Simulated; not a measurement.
# Electronic density of states of AgBr

AgBr, cubic, space group Fm3̄m (No. 225), with a = 5.740 Å. Computed with r²SCAN (a plane-wave cutoff of 500 eV and 8 × 8 × 8 k-points); the density of states was taken on 14 × 14 × 14 k-points. Zero is the top of the valence band. Much of the empty weight without a curve is what the projection leaves unassigned; the run counts them as Ag 5p, though other empty shells have a part in them.

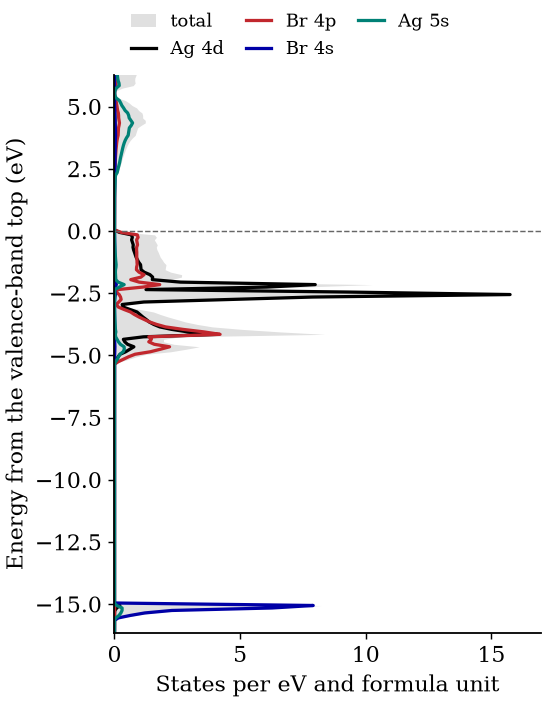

## Questions

1. Where in the plot is the highest peak of filled states, and what makes it?
2. Which shell gives the states between −15.6 and −15.1 eV, and how many electrons per formula unit do they hold?
3. What are the lowest empty states made of?
4. What are the highest filled states made of?

## Answers

1. Near −2.6 eV; nearly all Ag 4d (97 %).
2. Nearly all Br 4s (92 %); 2 electrons.
3. Mostly Ag 5s (76 %) with Br 4s (11 %), counted over 1.5 eV from the edge.
4. A mix of Br 4p (54 %) and Ag 4d (44 %), counted over the uppermost 1 eV.

r²SCAN as a rule gives too small a gap.

Cost of the run (SCF, bands and DOS, r2SCAN, spin-polarised, AgBr, 2 atoms, k-mesh 8×8×8, cutoff 500 eV, dense mesh 14×14×14): 9.1 s of wall time on 2 threads of Intel Xeon 6975P-C (Granite Rapids), shared host.
